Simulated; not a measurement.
# GdNi₂B₂C: which moments are parallel?

GdNi₂B₂C, tetragonal, space group I4/mmm (No. 139). Collinear spins, PBEsol+U. Red arrows stand for moments up, blue ones for moments down; the arrows' direction in space is only a way to draw them. Other atoms are drawn small. Thin lines mark a cell that repeats in the calculation.

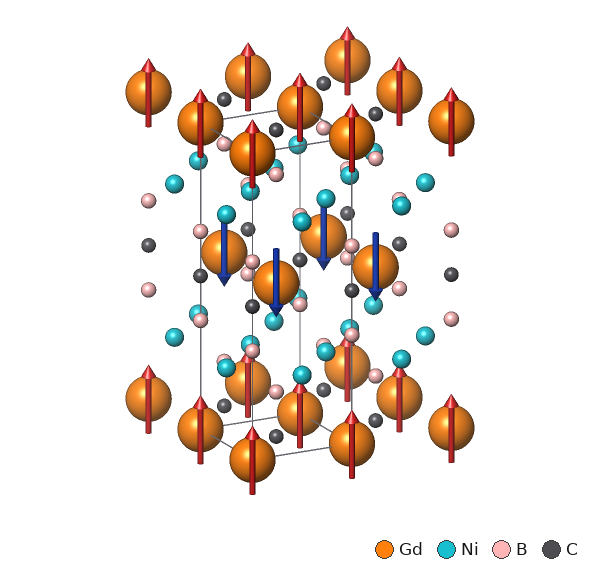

The Gd atoms carry 6.95 μB each, as the program attributes them to the atoms. Counted once each, as many moments point up as down, so the order is antiferromagnetic; the picture shows some atoms more than once. Seen from any one Gd atom, all four Gd at 3.59 Å are parallel; all four Gd at 5.07 Å are parallel; all eight Gd at 5.74 Å are antiparallel. Whether this order is the lowest in energy takes runs of other orders to tell.

The run (SCF, PBEsol+U, spin-polarised, GdNi2B2C, 12 atoms, k-mesh 7×14×14, cutoff 420 eV) took 99 s on 4 threads of Arm Neoverse V2, shared host.
